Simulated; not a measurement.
## Geometry relaxation of SiH6OF (charge +1) (part 1 of 2)

The run: geometry relaxation of SiH6OF, charge +1, SMILES [OH3+].[SiH3]F. Method and program: RKS PBE-D4/def2-SVP.

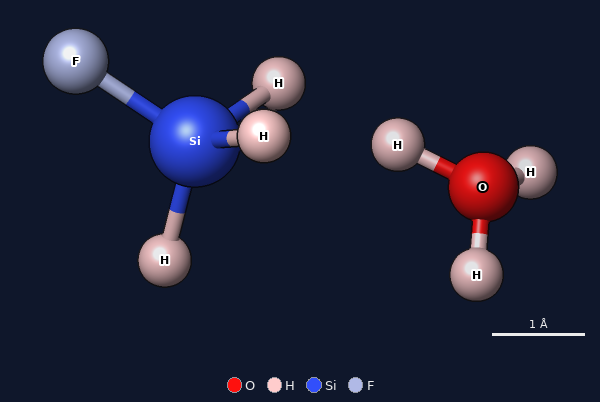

*The starting structure (ball-and-stick view, seen at a tilt).*

Results in brief:

| quantity | value |
| --- | --- |
| outcome | converged |
| total energy | −12717.3959 eV |
| mean-field energy | −12717.3242 eV |
| dispersion energy | −0.0716 eV |
| SCF solution under orbital rotations | stable |
| largest force (length of the vector) at the end | 0.007 eV/Å |
| hardware | 4 threads of Arm Neoverse V2, 23 GiB of memory available, shared host |
| wall time | 22 s (CPU time 72 s) |
| peak memory | 0.14 GiB |

Input:
```yaml
crystal:
  periodic: [false, false, false]
  atoms:
    - {symbol: O, position_ang: [-0.013800, 0.223400, -1.882400]}
    - {symbol: H, position_ang: [-0.423900, -0.017900, -0.952300]}
    - {symbol: H, position_ang: [-0.512900, -0.180600, -2.620600]}
    - {symbol: H, position_ang: [0.934800, -0.007500, -1.931500]}
    - {symbol: Si, position_ang: [0.073300, 0.015800, 1.493400]}
    - {symbol: F, position_ang: [-0.643900, -0.111800, 2.888300]}
    - {symbol: H, position_ang: [1.036800, -1.055300, 1.337000]}
    - {symbol: H, position_ang: [0.513900, 1.376900, 1.274700]}
    - {symbol: H, position_ang: [-0.964100, -0.243100, 0.393500]}
basis:
  gaussian: {orbitals: def2-SVP}
total_charge: 1
hamiltonian: {xc: pbe, dispersion: d4}
relax: {f_tol: 0.03, max_steps: 250}
```

Launch command:
```bash
dft run in.yaml --threads 4 --pin off --events-out ev --progress --plain --max-ram 9574MiB
```

What the program printed:
```
Functional definition: PBE
  name "PBE"
  cite "Perdew, Burke & Ernzerhof, Phys. Rev. Lett. 77, 3865 (1996) doi:10.1103/PhysRevLett.77.3865"
  parent pbe
  parameter kappa = 0.804
  parameter beta = 0.06672455060314922
  exchange = pbe_x(kappa = kappa, mu = beta*pi^2/3)
  correlation = pbe_c(beta = beta)
835 factors; their error is unknown
mean field evaluation 1: about -12703.6118 eV, gradient 8.9e1 eV
mean field evaluation 2: about -12640.1182 eV, gradient 2.1e2 eV
mean field evaluation 4: about -12715.9132 eV, gradient 1.7e1 eV
mean field evaluation 8: about -12716.3464 eV, gradient 1.5e-1 eV
mean field evaluation 16: about -12716.2960 eV, gradient 2.7e-5 eV
mean field -12716.29597523 eV, -467.3152576747 hartree, gradient 2.7e-5 eV, S^2 0.000000; 0 other end points of the search recorded, 0 dependent functions left out
the calculation of the forces begins
reference -12716.29600600 eV, -467.3152588054 hartree; 18, 18 occupied and 58, 58 virtual orbitals, 835 factors
relax step   1: F+E_penalty+E_count = -12716.37214797 eV  Δ(F+E_penalty+E_count) = +0.000e0 eV  max|allowed force component| = 1.375e0 eV/Å  Δτ_max = 0.0000 Å  (25 SCF iters, accepted)
these checks for a lower state are left out or cut short: starts, cluster_reference, orbital_swaps, neighbouring_geometries, increment
835 factors; their error is unknown
mean field -12716.44395260 eV, -467.3206957427 hartree, gradient 9.0e-6 eV, S^2 0.000000; 0 other end points of the search recorded, 0 dependent functions left out
[... from here on the field's lines of each further geometry are left out, up to the last ...]
relax step   2: F+E_penalty+E_count = -12716.52246187 eV  Δ(F+E_penalty+E_count) = -1.503e-1 eV  max|allowed force component| = 8.864e-1 eV/Å  Δτ_max = 0.1948 Å  (27 SCF iters, accepted)
relax step   3: F+E_penalty+E_count = -12716.59667239 eV  Δ(F+E_penalty+E_count) = -7.421e-2 eV  max|allowed force component| = 6.348e-1 eV/Å  Δτ_max = 0.1926 Å  (26 SCF iters, accepted)
relax step   4: F+E_penalty+E_count = -12716.63738754 eV  Δ(F+E_penalty+E_count) = -4.072e-2 eV  max|allowed force component| = 5.192e-1 eV/Å  Δτ_max = 0.1946 Å  (32 SCF iters, accepted)
relax step   5: F+E_penalty+E_count = -12716.66515469 eV  Δ(F+E_penalty+E_count) = -2.777e-2 eV  max|allowed force component| = 5.185e-1 eV/Å  Δτ_max = 0.1950 Å  (26 SCF iters, accepted)
relax step   6: F+E_penalty+E_count = -12716.70360366 eV  Δ(F+E_penalty+E_count) = -3.845e-2 eV  max|allowed force component| = 2.527e-1 eV/Å  Δτ_max = 0.2000 Å  (26 SCF iters, accepted)
relax step   7: F+E_penalty+E_count = -12716.72071347 eV  Δ(F+E_penalty+E_count) = -1.711e-2 eV  max|allowed force component| = 1.594e-1 eV/Å  Δτ_max = 0.1960 Å  (26 SCF iters, accepted)
relax step   8: F+E_penalty+E_count = -12716.72675712 eV  Δ(F+E_penalty+E_count) = -6.044e-3 eV  max|allowed force component| = 4.337e-1 eV/Å  Δτ_max = 0.1952 Å  (26 SCF iters, accepted)
relax step   9: F+E_penalty+E_count = -12716.73841649 eV  Δ(F+E_penalty+E_count) = -1.166e-2 eV  max|allowed force component| = 1.627e-1 eV/Å  Δτ_max = 0.0992 Å  (26 SCF iters, accepted)
relax step  10: F+E_penalty+E_count = -12716.74522286 eV  Δ(F+E_penalty+E_count) = -6.806e-3 eV  max|allowed force component| = 1.412e-1 eV/Å  Δτ_max = 0.1255 Å  (25 SCF iters, accepted)
relax step  11: F+E_penalty+E_count = -12716.75266624 eV  Δ(F+E_penalty+E_count) = -7.443e-3 eV  max|allowed force component| = 3.065e-1 eV/Å  Δτ_max = 0.1951 Å  (26 SCF iters, accepted)
relax step  12: F+E_penalty+E_count = -12716.76086614 eV  Δ(F+E_penalty+E_count) = -8.200e-3 eV  max|allowed force component| = 5.786e-1 eV/Å  Δτ_max = 0.1902 Å  (26 SCF iters, accepted)
relax step  13: F+E_penalty+E_count = -12716.78504470 eV  Δ(F+E_penalty+E_count) = -2.418e-2 eV  max|allowed force component| = 4.022e-1 eV/Å  Δτ_max = 0.1743 Å  (26 SCF iters, accepted)
relax step  14: F+E_penalty+E_count = -12716.80793948 eV  Δ(F+E_penalty+E_count) = -2.289e-2 eV  max|allowed force component| = 2.641e-1 eV/Å  Δτ_max = 0.1979 Å  (27 SCF iters, accepted)
relax step  15: F+E_penalty+E_count = -12716.83236884 eV  Δ(F+E_penalty+E_count) = -2.443e-2 eV  max|allowed force component| = 2.517e-1 eV/Å  Δτ_max = 0.1955 Å  (27 SCF iters, accepted)
relax step  16: F+E_penalty+E_count = -12716.85409973 eV  Δ(F+E_penalty+E_count) = -2.173e-2 eV  max|allowed force component| = 4.873e-1 eV/Å  Δτ_max = 0.1905 Å  (26 SCF iters, accepted)
relax step  17: F+E_penalty+E_count = -12716.86705447 eV  Δ(F+E_penalty+E_count) = -1.295e-2 eV  max|allowed force component| = 8.933e-1 eV/Å  Δτ_max = 0.1914 Å  (26 SCF iters, accepted)
relax step  18: F+E_penalty+E_count = -12716.90006739 eV  Δ(F+E_penalty+E_count) = -3.301e-2 eV  max|allowed force component| = 6.322e-1 eV/Å  Δτ_max = 0.1628 Å  (27 SCF iters, accepted)
relax step  19: F+E_penalty+E_count = -12716.92677166 eV  Δ(F+E_penalty+E_count) = -2.670e-2 eV  max|allowed force component| = 3.814e-1 eV/Å  Δτ_max = 0.1942 Å  (27 SCF iters, accepted)
relax step  20: F+E_penalty+E_count = -12716.96948293 eV  Δ(F+E_penalty+E_count) = -4.271e-2 eV  max|allowed force component| = 1.978e-1 eV/Å  Δτ_max = 0.0838 Å  (27 SCF iters, accepted)
relax step  21: F+E_penalty+E_count = -12717.01757930 eV  Δ(F+E_penalty+E_count) = -4.810e-2 eV  max|allowed force component| = 6.288e-1 eV/Å  Δτ_max = 0.1953 Å  (32 SCF iters, accepted)
relax step  22: F+E_penalty+E_count = -12717.08416278 eV  Δ(F+E_penalty+E_count) = -6.658e-2 eV  max|allowed force component| = 7.206e-1 eV/Å  Δτ_max = 0.1921 Å  (26 SCF iters, accepted)
relax step  23: F+E_penalty+E_count = -12717.16837542 eV  Δ(F+E_penalty+E_count) = -8.421e-2 eV  max|allowed force component| = 5.342e-1 eV/Å  Δτ_max = 0.1947 Å  (26 SCF iters, accepted)
relax step  24: F+E_penalty+E_count = -12717.24282658 eV  Δ(F+E_penalty+E_count) = -7.445e-2 eV  max|allowed force component| = 3.807e-1 eV/Å  Δτ_max = 0.2000 Å  (25 SCF iters, accepted)
relax step  25: F+E_penalty+E_count = -12717.29069191 eV  Δ(F+E_penalty+E_count) = -4.787e-2 eV  max|allowed force component| = 3.257e-1 eV/Å  Δτ_max = 0.2000 Å  (24 SCF iters, accepted)
relax step  26: F+E_penalty+E_count = -12717.32349405 eV  Δ(F+E_penalty+E_count) = -3.280e-2 eV  max|allowed force component| = 2.830e-1 eV/Å  Δτ_max = 0.1932 Å  (26 SCF iters, accepted)
relax step  27: F+E_penalty+E_count = -12717.34667681 eV  Δ(F+E_penalty+E_count) = -2.318e-2 eV  max|allowed force component| = 3.564e-1 eV/Å  Δτ_max = 0.1935 Å  (26 SCF iters, accepted)
relax step  28: F+E_penalty+E_count = -12717.36881372 eV  Δ(F+E_penalty+E_count) = -2.214e-2 eV  max|allowed force component| = 3.676e-2 eV/Å  Δτ_max = 0.1915 Å  (25 SCF iters, accepted)
relax step  29: F+E_penalty+E_count = -12717.36222141 eV  Δ(F+E_penalty+E_count) = +6.592e-3 eV  max|allowed force component| = 6.782e-1 eV/Å  Δτ_max = 0.1951 Å  (26 SCF iters, rejected (line search))
relax step  30: F+E_penalty+E_count = -12717.37596505 eV  Δ(F+E_penalty+E_count) = -7.151e-3 eV  max|allowed force component| = 2.553e-2 eV/Å  Δτ_max = 0.0975 Å  (25 SCF iters, accepted)
relax step  31: F+E_penalty+E_count = -12717.38010226 eV  Δ(F+E_penalty+E_count) = -4.137e-3 eV  max|allowed force component| = 2.058e-1 eV/Å  Δτ_max = 0.0975 Å  (25 SCF iters, accepted)
relax step  32: F+E_penalty+E_count = -12717.38115971 eV  Δ(F+E_penalty+E_count) = -1.057e-3 eV  max|allowed force component| = 4.113e-1 eV/Å  Δτ_max = 0.1043 Å  (25 SCF iters, accepted)
relax step  33: F+E_penalty+E_count = -12717.39087411 eV  Δ(F+E_penalty+E_count) = -9.714e-3 eV  max|allowed force component| = 3.454e-2 eV/Å  Δτ_max = 0.1136 Å  (25 SCF iters, accepted)
relax step  34: F+E_penalty+E_count = -12717.39348353 eV  Δ(F+E_penalty+E_count) = -2.609e-3 eV  max|allowed force component| = 1.583e-2 eV/Å  Δτ_max = 0.0788 Å  (25 SCF iters, accepted)
relax step  35: F+E_penalty+E_count = -12717.38040455 eV  Δ(F+E_penalty+E_count) = +1.308e-2 eV  max|allowed force component| = 8.206e-1 eV/Å  Δτ_max = 0.1916 Å  (25 SCF iters, rejected (line search))
relax step  36: F+E_penalty+E_count = -12717.39470450 eV  Δ(F+E_penalty+E_count) = -1.221e-3 eV  max|allowed force component| = 1.383e-1 eV/Å  Δτ_max = 0.0935 Å  (25 SCF iters, accepted)
relax step  37: F+E_penalty+E_count = -12717.39547227 eV  Δ(F+E_penalty+E_count) = -7.678e-4 eV  max|allowed force component| = 6.054e-2 eV/Å  Δτ_max = 0.0282 Å  (25 SCF iters, accepted)
relax step  38: F+E_penalty+E_count = -12717.39560412 eV  Δ(F+E_penalty+E_count) = -1.319e-4 eV  max|allowed force component| = 3.784e-2 eV/Å  Δτ_max = 0.0277 Å  (25 SCF iters, accepted)
the calculation of the forces begins
reference -12717.32423398 eV, -467.3530454868 hartree; 18, 18 occupied and 58, 58 virtual orbitals, 835 factors
relax step  39: F+E_penalty+E_count = -12717.39582838 eV  Δ(F+E_penalty+E_count) = -2.243e-4 eV  max|allowed force component| = 6.074e-3 eV/Å  Δτ_max = 0.0121 Å  (27 SCF iters, accepted)
835 factors; their error is unknown
mean field evaluation 288: about -12705.1418 eV, gradient 8.7e1 eV
```

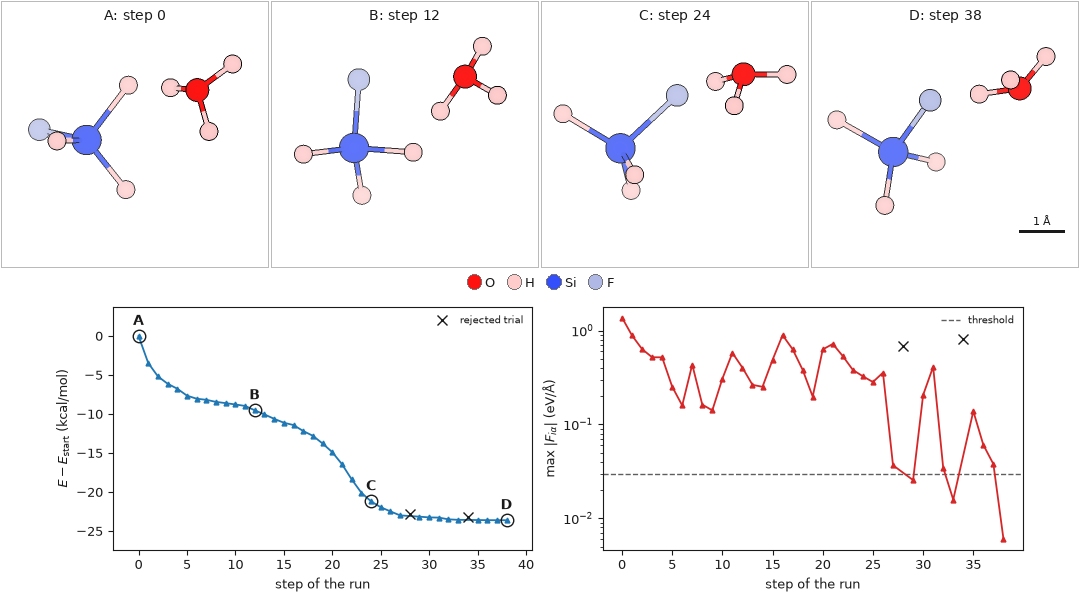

*Frames of the relaxation (ball-and-stick view, seen at a tilt) above the curves, on which the letters mark them (the first geometry is step 0 here and step 1 in the log).*

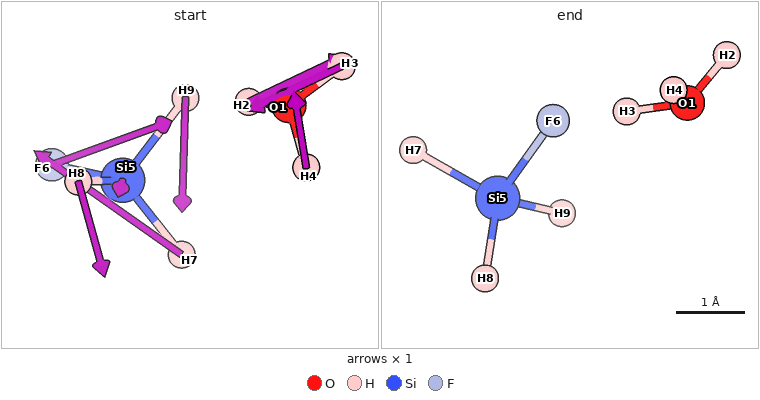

*Before (left) and after (right) the relaxation, at one scale (ball-and-stick view, seen at a tilt). The pink arrows give the displacements, at true length.*

The atom that moves furthest after the best rigid fit is H7 (2.71 Å). By element the largest moves are H 2.71 Å, F 2.69 Å, Si 0.39 Å, O 0.28 Å. Distances before and after: Si5–F6 1.574 → 1.741 Å, O1–H3 0.978 → 1.087 Å, O1–H2 1.045 → 0.985 Å, Si5–H9 1.534 → 1.492 Å. Among the angles that change: H7–Si5–H9 104.3° → 115.0°, H8–Si5–H9 104.8° → 114.0°, F6–Si5–H7 109.8° → 103.1°. After 38 geometry steps the energy has fallen by 23.6 kcal/mol. The largest force component goes from 1.4 to 0.0061 eV/Å. The line search rejected the trial steps at points 28, 34 (counted from 0) and went back. (Atoms are counted from 1 in the order of the input.)

```
mean field -12717.32420070 eV, -467.3530442636 hartree, gradient 1.2e-5 eV, S^2 0.000000; 1 other end points of the search recorded, 0 dependent functions left out
the calculation of the forces begins
reference -12717.32423398 eV, -467.3530454868 hartree; 18, 18 occupied and 58, 58 virtual orbitals, 835 factors
Total energy: -12717.39586166 eV, -467.3556777555 hartree
Atom 0 at    -0.491122     0.215272    -2.048329 Å, force    -0.001218    -0.002484    -0.003457 eV/Å
Atom 1 at     0.073966    -0.263577    -2.696999 Å, force    -0.000062    -0.000448     0.000591 eV/Å
Atom 2 at    -0.312846    -0.109208    -1.026312 Å, force     0.001889     0.005974    -0.002067 eV/Å
Atom 3 at    -1.434769     0.118119    -2.312043 Å, force    -0.000447     0.001344     0.001286 eV/Å
Atom 4 at     0.479011     0.051289     1.739525 Å, force    -0.001205    -0.000460    -0.003547 eV/Å
Atom 5 at    -0.105924    -0.516355     0.201652 Å, force     0.001263    -0.004038     0.006074 eV/Å
Atom 6 at     0.310471    -1.135360     2.622098 Å, force     0.000161    -0.000484     0.000831 eV/Å
Atom 7 at    -0.412531     1.204558     2.057330 Å, force    -0.000530     0.000239    -0.000199 eV/Å
Atom 8 at     1.893945     0.435162     1.463177 Å, force     0.000149     0.000357     0.000488 eV/Å
Dipole moment:    -0.301699    -0.030041    -1.146259 e Å
```

Trajectory as extended XYZ (Å, eV, eV/Å), 39 frames, from step=1 to step=39:
```
9
Properties=species:S:1:pos:R:3:forces:R:3 step=1 energy=-12716.37215
O    -0.0138    0.2234   -1.8824   -0.2689   0.3132   0.4605
H    -0.4239   -0.0179   -0.9523   -0.1785  -0.0186   0.2928
H    -0.5129   -0.1806   -2.6206   -0.2597  -0.2151  -0.3629
H     0.9348   -0.0075   -1.9315    0.4606  -0.1466  -0.1019
Si    0.0733    0.0158    1.4934    0.1102  -0.0198  -0.5257
F    -0.6439   -0.1118    2.8883   -0.9593  -0.1651   1.3750
H     1.0368   -1.0553    1.3370    0.7190  -0.5319  -0.2141
H     0.5139    1.3769    1.2747    0.4369   0.7974  -0.2369
H    -0.9641   -0.2431    0.3935   -0.0603  -0.0135  -0.6869
9
Properties=species:S:1:pos:R:3:forces:R:3 step=2 energy=-12716.52246
O    -0.0518    0.2122   -1.8186    0.2439   0.2646  -0.8864
H    -0.4601   -0.0304   -0.8836   -0.1724  -0.1119   0.7329
H    -0.5610   -0.1819   -2.5656   -0.0056  -0.0305  -0.0775
H     0.9033   -0.0234   -1.8838    0.0040  -0.0613  -0.1003
Si    0.0987    0.0221    1.4754    0.1235   0.0290  -0.0957
F    -0.7682   -0.1381    2.8106   -0.3875  -0.0763   0.2340
H     1.1057   -1.0532    1.3409    0.1976  -0.1420  -0.0335
H     0.5763    1.4072    1.2811    0.1238   0.2197  -0.0305
H    -0.8427   -0.2146    0.2438   -0.1272  -0.0913   0.2569
9
Properties=species:S:1:pos:R:3:forces:R:3 step=3 energy=-12716.59667
O    -0.0616    0.2115   -1.8957    0.1574  -0.0765  -0.6348
H    -0.3641    0.0218   -0.8839   -0.1095  -0.1172   0.2379
H    -0.6756   -0.2012   -2.5640    0.2669   0.1408   0.2940
H     0.8786   -0.0610   -2.0711   -0.3723   0.0364  -0.0085
Si    0.1145    0.0276    1.5430   -0.0343  -0.0133   0.1092
F    -0.8989   -0.1712    2.7898    0.0947   0.0195  -0.2902
H     1.1505   -1.0443    1.4508   -0.0210   0.0334   0.0822
H     0.6009    1.4302    1.3910   -0.0099  -0.0269   0.0752
H    -0.7441   -0.2135    0.2403    0.0280   0.0037   0.1352
9
Properties=species:S:1:pos:R:3:forces:R:3 step=4 energy=-12716.63739
O    -0.0922    0.2104   -1.9681    0.0751  -0.1850  -0.3216
H    -0.3171   -0.0045   -0.9262    0.0144   0.0036   0.0084
H    -0.7776   -0.1633   -2.5869    0.2629   0.1181   0.2501
H     0.8145   -0.1039   -2.2341   -0.3990   0.0707   0.0711
Si    0.1502    0.0372    1.6015   -0.3645  -0.1127   0.4212
F    -1.0279   -0.1912    2.7105    0.5004   0.0939  -0.5192
H     1.2096   -1.0226    1.6349   -0.1336   0.0817   0.0338
H     0.6373    1.4495    1.5388   -0.0731  -0.0795   0.0195
H    -0.5965   -0.2117    0.2298    0.1174   0.0093   0.0366
9
Properties=species:S:1:pos:R:3:forces:R:3 step=5 energy=-12716.66516
O    -0.1014    0.2121   -2.0220    0.0454  -0.2754  -0.3346
H    -0.2037    0.0436   -0.9459   -0.0888  -0.0880  -0.1163
H    -0.8904   -0.1316   -2.5312    0.4225   0.1624   0.3147
H     0.7367   -0.1846   -2.3937   -0.4706   0.1622   0.1948
Si    0.1708    0.0403    1.6549   -0.4920  -0.1097   0.1995
F    -1.1204   -0.2213    2.6192    0.5185   0.1008  -0.3822
H     1.2234   -1.0133    1.7747   -0.0593   0.0672   0.0666
H     0.6086    1.4665    1.6344   -0.0065  -0.0524   0.0621
H    -0.4234   -0.2117    0.2097    0.1306   0.0329  -0.0047
9
Properties=species:S:1:pos:R:3:forces:R:3 step=6 energy=-12716.70360
O    -0.1339    0.2305   -2.0419   -0.0115  -0.0856  -0.0690
H    -0.1844    0.0196   -0.9722    0.0201  -0.0015  -0.0908
H    -0.9508   -0.0822   -2.5074    0.0981   0.0459   0.0763
H     0.6589   -0.1953   -2.4561   -0.1302   0.0474   0.0571
Si    0.1837    0.0372    1.6624   -0.0268  -0.0905   0.2527
F    -1.1715   -0.2106    2.5145    0.1145   0.0268  -0.1665
H     1.2260   -0.9979    1.9462   -0.0743   0.0858  -0.0362
H     0.6063    1.4662    1.6777   -0.0068  -0.0162  -0.0304
H    -0.2342   -0.2676    0.1770    0.0169  -0.0121   0.0068
9
Properties=species:S:1:pos:R:3:forces:R:3 step=7 energy=-12716.72071
O    -0.1659    0.2453   -2.0547    0.0365  -0.0936   0.1048
H    -0.1074    0.0067   -0.9887   -0.0394   0.0279  -0.0918
H    -1.0259   -0.0584   -2.4381    0.0442   0.0207   0.0410
H     0.5760   -0.1856   -2.5472   -0.0672   0.0341   0.0161
Si    0.2015    0.0329    1.6914   -0.0854  -0.1346   0.0021
F    -1.2435   -0.2009    2.3871    0.1594   0.0202  -0.1130
H     1.2107   -0.9975    2.0927   -0.0910   0.1245  -0.0039
H     0.5981    1.4683    1.6909    0.0241  -0.0084   0.0356
H    -0.0433   -0.3109    0.1666    0.0188   0.0092   0.0091
9
Properties=species:S:1:pos:R:3:forces:R:3 step=8 energy=-12716.72676
O    -0.1955    0.2527   -2.0435   -0.0214  -0.1895  -0.0476
H    -0.0415    0.0076   -0.9869   -0.0485   0.0053  -0.1207
H    -1.0993   -0.0299   -2.3441    0.2234   0.0614   0.0818
H     0.4875   -0.1993   -2.6047   -0.1721   0.1070   0.1060
Si    0.2160    0.0295    1.6825   -0.2509  -0.2280   0.0453
F    -1.3081   -0.2053    2.2107    0.4337   0.0533  -0.1835
H     1.1905   -0.9753    2.2259   -0.1716   0.1288  -0.0834
H     0.6048    1.4667    1.7265   -0.0148  -0.0032  -0.0167
H     0.1458   -0.3467    0.1338    0.0221   0.0648   0.2187
9
Properties=species:S:1:pos:R:3:forces:R:3 step=9 energy=-12716.73842
O    -0.2058    0.2494   -2.0191    0.0433  -0.0826   0.0186
H    -0.0096   -0.0235   -0.9799   -0.0419   0.0541  -0.0354
H    -1.1209   -0.0128   -2.2855    0.0197   0.0043   0.0121
H     0.4430   -0.1915   -2.6212   -0.0446   0.0366   0.0167
Si    0.2242    0.0329    1.6763   -0.1213  -0.1213  -0.0708
F    -1.3193   -0.2092    2.1122    0.1627   0.0338  -0.0324
H     1.1627   -0.9735    2.2557   -0.0596   0.0662  -0.0029
H     0.5993    1.4734    1.7222    0.0039  -0.0061   0.0219
H     0.2266   -0.3453    0.1396    0.0377   0.0152   0.0723
9
Properties=species:S:1:pos:R:3:forces:R:3 step=10 energy=-12716.74522
O    -0.2420    0.2469   -2.0069   -0.0052   0.0017   0.1412
H     0.0080    0.0120   -0.9705   -0.0194  -0.0277  -0.1030
H    -1.1519   -0.0655   -2.2306   -0.0101  -0.0023   0.0051
H     0.4033   -0.1719   -2.6250    0.0262  -0.0053  -0.0255
Si    0.2360    0.0262    1.6578   -0.0248   0.0336   0.0157
F    -1.3333   -0.1978    1.9880    0.0181   0.0063  -0.0182
H     1.1167   -0.9811    2.3107   -0.0075  -0.0138  -0.0189
H     0.6228    1.4617    1.7485   -0.0028  -0.0048   0.0072
H     0.3405   -0.3305    0.1280    0.0254   0.0123  -0.0037
```
